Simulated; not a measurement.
Run report: Ti$_{3}$O$_{4}$, single-point calculation

The run: single-point calculation of Ti$_{3}$O$_{4}$ (P1, 7 atoms in the cell). Method and program: DFT r2SCAN, scalar-relativistic, plane waves, PAW, no spin polarisation.

The structure derives from a Materials Project entry. It belongs to a series of runs on one base structure; here: all Ti atoms moved 0.3 A in one direction. Figures and captions count atoms from 1; the log counts them from 0 in places.

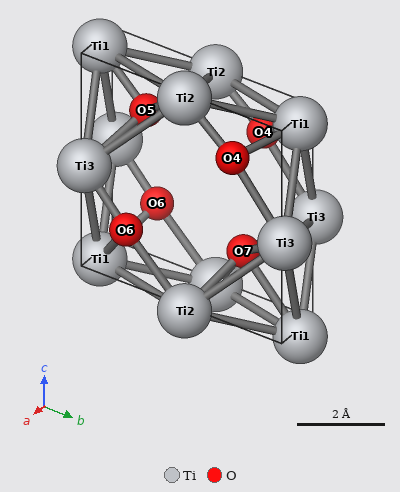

*The input geometry (ball-and-stick view of the cell of the calculation, set on other vectors, seen slightly off an axis; atoms are numbered from 1 in the order of the input). An atom can appear more than once, as a periodic image.*

Near neighbours in the periodic cell (some may lie outside the picture): Ti has 6 O at 1.82 to 2.37 Å and 10 Ti at 2.92 to 3.00 Å; Ti has 6 O at 1.76 to 2.31 Å and 8 Ti at 2.92 to 3.00 Å; O has 4 Ti at 1.76 to 2.31 Å; O has 5 Ti at 1.82 to 2.37 Å.

**Input file**
```yaml
crystal:
  lattice:
    - [2.9242330237, -4.0608860438, 0.0]
    - [2.9242330237, 4.0608860438, 0.0]
    - [0.0, 0.0, 2.9989181533]
  atoms:
    - { symbol: Ti, position: [0.0118650977, -0.0264857239, 0.4808288337] }
    - { symbol: Ti, position: [0.5118650977, -0.0264857239, -0.0191711663] }
    - { symbol: Ti, position: [0.0118650977, 0.4735142761, -0.0191711663] }
    - { symbol: O, position: [0.7564856187, 0.785248735, 0.0143783747] }
    - { symbol: O, position: [0.2484248166, 0.7625406531, 0.5143783747] }
    - { symbol: O, position: [0.2257167347, 0.254479851, 0.0143783747] }
    - { symbol: O, position: [0.7337775368, 0.2771879329, 0.5143783747] }
basis:
  ecutwfc: 500
kpoints:
  mp_grid: { grid: [8, 8, 12] }
hamiltonian:
  xc: r2scan
scf:
  occupations: { method: gaussian, width: 0.15 }
output:
  forces: true
  stress: true
  eigenvalues: true
  write_density: true
  write_potential: true
  elf: true
  volumetric_format: npy
```

Launched with:
```bash
dft run input.yaml --threads 2 --pin off --max-ram 5120MiB --backend cpu --events-out ev --progress --plain --runs-dir out
```

**The program's output**
```
Engine: dft, x86_64-unknown-linux-gnu
Pseudopotentials: kind: paw
Pseudopotential: Ti, paw, valence charge 12, recommended cutoff 500 eV (meta_gga), Ti.paw
Pseudopotential: O, paw, valence charge 6, recommended cutoff 500 eV (meta_gga), O.paw
Functional definition: r2SCAN
  parameter k0 = 0.174
  parameter k1 = 0.065
  parameter a1 = 4.9479
  exchange = r2scan_x(k0 = k0, k1 = k1, a1 = a1)
  correlation = r2scan_c
Crystal: 7 atoms, lattice volume = 71.224 Å³
Basis set: ecut = 500 eV, 1819 PW (Γ), exchange–correlation on 160×160×96 points (64 copies of the dense FFT grid, shifted against one another)
Bands: 37, of which v1, the nominal top of the filled ones, is band 30 counted from 1 (29 counted from 0)
Symmetry: 1 space group operations
Space group: P1 (ITA 1), of the structure as read, at distance tolerance 4.1e-5 Å
k-points: 388 of 768 (time reversal used)
Non-local potential: Ti, projectors of the file, l = 0: 3, l = 1: 2, l = 2: 3, l = 3: 1
Non-local potential: O, projectors of the file, l = 0: 2, l = 1: 2, l = 2: 1
PAW form: soft (Blöchl's): semilocal exchange-correlation on the pseudo side does not see the compensation charge
PAW frozen core: Ti, regenerated for the run's functional (the file was generated under x = pbe(κ = 0.804, μ = 0.2195149727645171), c = pbe(β = 0.06672455060314922))
PAW frozen core: O, regenerated for the run's functional (the file was generated under x = pbe(κ = 0.804, μ = 0.2195149727645171), c = pbe(β = 0.06672455060314922))
PAW one-centre angular grid: Ti, 590 points (default); XC on 160 Gauss nodes
PAW one-centre angular grid: O, 302 points (default); XC on 160 Gauss nodes
Initial density: superposition of atomic densities (neutral atoms: chi_scale 0, normalization atom), corrected by the library's trained network
Initial wavefunctions: pseudopotential atomic-orbital guess
Functional: x = r2scan, c = r2scan; τ floored in thin density (d = 2e-4 eV/Å³)
SCF iter   1: F=—  HF=-9795.683993 eV  |F-HF|=—  |Δ(HF+E_count)|=         —  Δρ=1.99e-2  dr2=3.26e-1  dr2_τ=4.27e-1  ethr=1.77e-3  ⟨swp⟩=4.8  Hψ=55004  notcnv=0
preconditioner: auto → LDOS  [metal: Δε(μ)=0.004 eV  Ē_g=11.190 eV  σ=0.150 eV  W_gap=0.01  n_scr=30 (ndim 8)  ℏωp=26.4 eV  f_vac=0.041  D(μ)=3.72/eV (n_scr^D=34)  β→1.0]
SCF iter   2: F=—  HF=-9795.943419 eV  |F-HF|=—  |Δ(HF+E_count)|=   2.59e-1  Δρ=7.44e-3  dr2=2.32e-2  dr2_τ=1.04e-2  ethr=5.43e-4  ⟨swp⟩=2.0  Hψ=30031  notcnv=0  defer=467
SCF iter   3: F=—  HF=-9795.941057 eV  |F-HF|=—  |Δ(HF+E_count)|=   2.36e-3  Δρ=2.31e-3  dr2=4.02e-3  dr2_τ=2.98e-4  ethr=3.87e-5  ⟨swp⟩=2.0  Hψ=27416  notcnv=0  defer=467
SCF iter   4: F=—  HF=-9795.940537 eV  |F-HF|=—  |Δ(HF+E_count)|=   5.20e-4  Δρ=5.70e-4  dr2=1.62e-4  dr2_τ=2.30e-5  ethr=6.70e-6  ⟨swp⟩=2.0  Hψ=19629  notcnv=0  defer=467
SCF iter   5: F=—  HF=-9795.940489 eV  |F-HF|=—  |Δ(HF+E_count)|=   4.77e-5  Δρ=9.89e-5  dr2=4.36e-6  dr2_τ=6.88e-7  ethr=2.70e-7  ⟨swp⟩=2.0  Hψ=24550  notcnv=0  defer=467
SCF iter   6: F=—  HF=-9795.940489 eV  |F-HF|=—  |Δ(HF+E_count)|=   2.06e-7  Δρ=4.61e-5  dr2=1.85e-6  dr2_τ=1.32e-7  ethr=7.27e-9  ⟨swp⟩=2.0  Hψ=25260  notcnv=0  defer=467
SCF iter   7: F=—  HF=-9795.940489 eV  |F-HF|=—  |Δ(HF+E_count)|=   5.74e-8  Δρ=1.45e-5  dr2=2.11e-7  dr2_τ=6.15e-9  ethr=3.08e-9  ⟨swp⟩=2.1  Hψ=22115  notcnv=0  defer=467
SCF iter   8: F=-9795.940489 eV  HF=-9795.940489 eV  |F-HF|=5.87e-9  |Δ(HF+E_count)|=   4.78e-8  Δρ=3.77e-6  dr2=1.10e-8  dr2_τ=1.07e-9  ethr=1.67e-10  ⟨swp⟩=15.0  Hψ=100985  notcnv=0
SCF 1 converged in 8 iterations: F = -9795.940489 eV  dr2 = 1.10e-8
  greatest PAW one-centre occupation: 1.004 electrons in one spin orbital (limit 2), on the Ti atom at site 0 (counted from 0), in its partial waves of l = 1
SCF converged after 8 iterations
Free energy (F): -9795.940489 eV
Harris-Foulkes:  -9795.940489 eV  (|F-HF|=5.87e-9)
Internal energy: -9795.895197 eV  (E = F + TS)
E sigma→0 (E₀):  -9795.917843 eV
Entropy (-TS):   -0.045292 eV (-6.470 meV/atom)
Fermi energy:    14.600688 eV
--- Per-component energies (eV) ---
  E_band       = -478.963870
  E_kinetic    = 1543.540411
  E_local      = -3844.176977  (includes V_loc(G=0)·N_el)
  E_nonlocal   = 212.559726
  E_hartree    = 1537.923931
  E_xc         = -578.793702
  E_vxc        = -830.020195  (∫ρ·V_xc dr)
  E_paw        = -3812.762569  (= ΣΔE_a)
  E_vpaw       = -691.366743  (= ΣTr[D̂ρ^β])
  E_aug_tail   = 0.004282  (compensation charges beyond the density's cutoff)
  E_vtau       = 54.649334  (kinetic-family band-sum trace: ∫τ·v_τ [+ j·A + Jᵃ·Aᵃ] dr)
  E_ewald      = -4853.302163
  E_core_change = -0.888135  (= ΣΔE_core)
  E_smearing   = -0.045292  (= −TS)
  E_closure    = 0.000000  (closes the sum)
  Σ components = -9795.940489   (vs F -9795.940489, Δ=0.00e0)
--- Forces (eV/Å), atoms counted from 1 ---
  atom   1  Ti     1.20182955     5.04195636     1.28139476
  atom   2  Ti     1.07656003     4.33226300     0.87313640
  atom   3  Ti     0.19043634     3.95974709     1.01078772
  atom   4  O     -0.87681941    -3.67212974    -0.76673463
  atom   5  O     -0.69413997    -4.16393872    -0.85760655
  atom   6  O     -0.35097660    -3.76800502    -0.53027985
  atom   7  O     -0.54683091    -1.72989430    -1.01062064
  max |Σ_I F_I| component: 7.72e-5 eV/Å
--- Stress (GPa, compression-positive) ---
        5.848603      -2.233655       2.590519
       -2.233656      33.802967      -4.385390
        2.590519      -4.385389       3.796045
  P = ⅓ Tr σ = 14.4825 GPa (144.825 kbar)
--- Band table (eV; the first three rows and the last of 388) ---
  k-point 0: bands = ["-46.0115", "-45.9437", "-45.7288", "-21.8894", "-21.7379", "-21.4216", "-21.1257", "-21.0413", "-20.9991", "-20.9721", "-20.9366", "-20.8188", "-8.4510", "-7.5120", "-6.7043", "-6.4631", "5.0993", "5.4479", "6.6830", "6.8758", "7.3482", "7.6052", "7.7855", "8.5746", "8.7559", "9.2459", "9.4593", "9.7545", "12.3186", "14.7856", "15.1177", "15.2670", "15.8535", "15.9803", "16.0954", "16.2158", "16.4691"]
  k-point 1: bands = ["-46.0082", "-45.9415", "-45.7275", "-21.8738", "-21.7256", "-21.4172", "-21.1494", "-21.0484", "-21.0122", "-20.9826", "-20.9425", "-20.8475", "-8.3981", "-7.4870", "-6.7195", "-6.4790", "5.1900", "5.5177", "6.6643", "6.8779", "7.3593", "7.5537", "7.7775", "8.3726", "8.6753", "9.0649", "9.4650", "9.7623", "12.5228", "14.6044", "15.1107", "15.3350", "15.7417", "16.0083", "16.2485", "16.2717", "16.4812"]
  k-point 2: bands = ["-45.9990", "-45.9357", "-45.7241", "-21.8293", "-21.6910", "-21.4056", "-21.2147", "-21.0931", "-21.0269", "-21.0135", "-20.9664", "-20.9118", "-8.2574", "-7.4228", "-6.7535", "-6.5213", "5.4400", "5.7126", "6.5771", "6.8723", "7.3601", "7.4515", "7.7270", "8.0122", "8.4099", "8.7224", "9.4224", "9.6858", "13.0554", "14.3652", "15.0869", "15.4157", "15.5909", "15.8875", "16.2762", "16.3587", "16.4768"]
  k-point 387: bands = ["-45.9597", "-45.9122", "-45.7109", "-21.8760", "-21.6718", "-21.4782", "-21.3956", "-21.3295", "-21.0448", "-20.9982", "-20.9672", "-20.9461", "-7.9637", "-7.2762", "-6.6824", "-6.5026", "4.9180", "5.5122", "6.4915", "6.7981", "7.0605", "7.2621", "7.8861", "8.1619", "8.2628", "8.3740", "9.0659", "9.3937", "13.5414", "13.7943", "15.5287", "16.1320", "16.2479", "16.3545", "16.6962", "16.7499", "16.8087"]
```

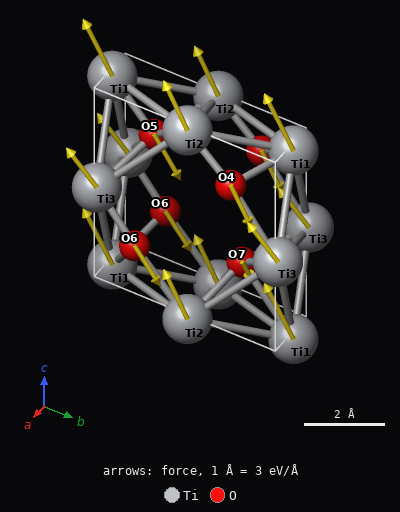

*Forces on the atoms as yellow arrows (ball-and-stick view of the cell of the calculation, set on other vectors, seen slightly off an axis; atoms are numbered from 1 in the order of the input).*

The largest act on Ti1 (5.34 eV/Å); Ti2 (4.55 eV/Å); O5 (4.31 eV/Å); Ti3 (4.09 eV/Å), among others. The geometry is not a stationary point of this energy.

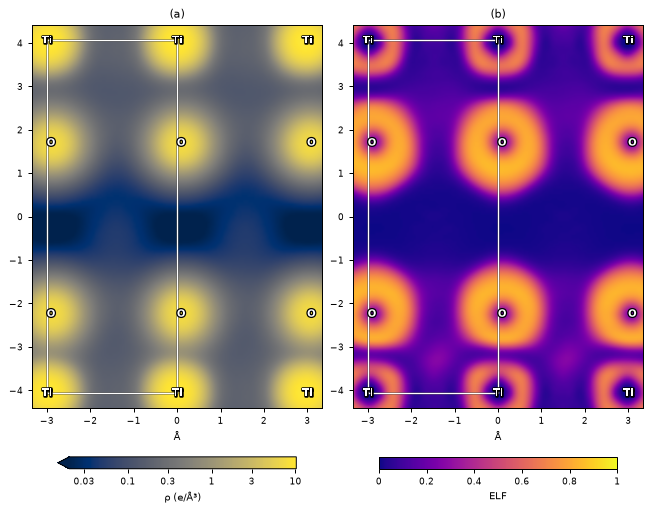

*(a) valence charge density (pseudo); (b) electron localisation function on the (011) plane of the conventional cell.*

The section cuts through Ti and O sites. Ti–O (1.82 Å): the density is about 0.94 e/Å³ at the midpoint; the ELF is about 0.20 at the midpoint (a polar contact without a shared pair, in a metal). Ti–Ti (3.00 Å): the density is about 0.2 e/Å³ at the midpoint; the ELF is about 0.10 at the midpoint; no localised pair between them. Away from the nuclei the density in this plane falls to 0.01 e/Å³ at its lowest. The strong features right at Ti lie inside the PAW spheres (semicore, d or f shells) and say nothing about bonding. In a PAW calculation such maps are meaningful between the atoms, not at the nuclei.

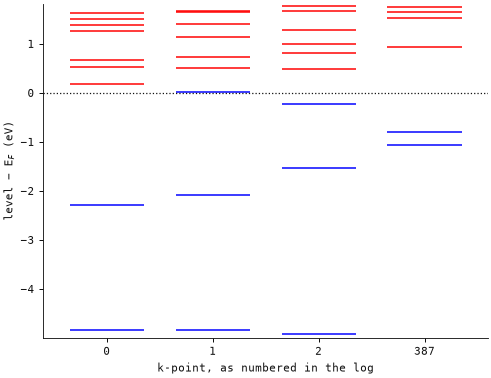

*Kohn–Sham levels near the Fermi level (dotted) at the few k-points that the log prints; levels within 0.02 eV of each other stand side by side.*

The system is metallic on the full mesh.

**Results in brief**

| quantity | value |
| --- | --- |
| outcome | converged |
| space group (tolerance 0.01 Å) | P1 (1) |
| electrons treated | 60 |
| free energy | −9795.9405 eV |
| Fermi energy | 14.601 eV |
| gap on the k-point mesh | none (metallic) |
| pressure | 14.48 GPa |
| largest force (length of the vector) | 5.339 eV/Å |
| hardware | 2 threads of Oxide Virtual Turin-like (Zen 5), 32 GiB of memory available, shared host |
| wall time | 80 s (CPU time 2.6 min) |
| peak memory | 1.2 GiB |
